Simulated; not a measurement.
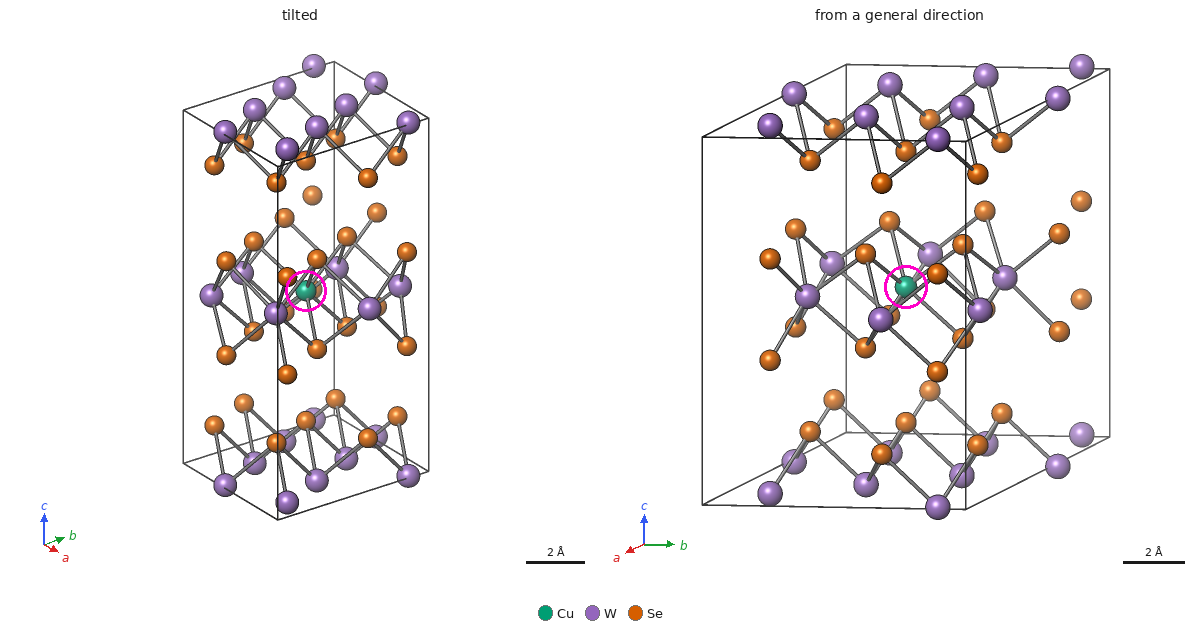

The crystal in a ball-and-stick representation, seen slightly off an axis and from a general direction. The wireframe shows the supercell. The host is WSe2, in a cell of 42 sites, and the cell is neutral. A ring marks the defect's site.

Identify the point defect.

Copper on a tungsten site (a substitutional impurity). It is bonded to six Se in a trigonal prismatic arrangement at about 2.5 Å. Not all metal-metal contacts are counted.

Run with DFT PBE+D3(BJ), scalar-relativistic, plane waves, PAW and these settings: plane waves up to 420 eV, a 2×2×2 grid in reciprocal space, Gaussian smearing of 0.01 eV, collinear spins.

Does the cell have a net magnetic moment?

Yes, 3.0 μB in the cell.

The atoms were relaxed in the host's cell with DFT PBE+D3(BJ), scalar-relativistic, plane waves, PAW.

The PBE+D3(BJ) relaxation behind this (42 atoms in its input) took 1.7 min of wall time on 4 threads of Intel Xeon 6975P-C (Granite Rapids), with a peak memory of 5.9 GiB. The machine was shared, and the program was a development build.
